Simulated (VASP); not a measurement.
# ZrSi₂: density of states by element and shell

ZrSi₂, orthorhombic, space group Cmcm (No. 63), a = 3.683 Å, b = 14.836 Å and c = 3.658 Å. Computed with r²SCAN in VASP (11 × 11 × 11 k-points). The curves are smoothed (Gaussian, σ = 0.1 eV). Projections count the spheres around the atoms, so they don't add up to the total; percentages are shares of the projected part. Zero is the Fermi level. Bands go on below the plot.

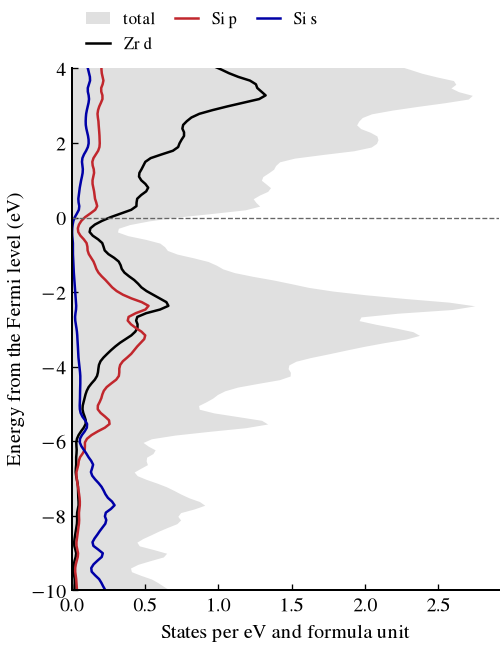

At the Fermi level the density of states is 0.64 states per eV and formula unit, mainly Zr d (68 %) with Si p (24 %). The tallest filled peak in the plot stands near −2.4 eV and is a mix of Zr d (53 %) and Si p (41 %).

Cost of the run (VASP, SCF and DOS, r2SCAN+rVV10, ZrSi2, 6 atoms, k-mesh 11×11×11, cutoff 400 eV): 2.6 min of wall time on 4 MPI ranks of Intel Xeon 6975P-C (Granite Rapids), shared host.
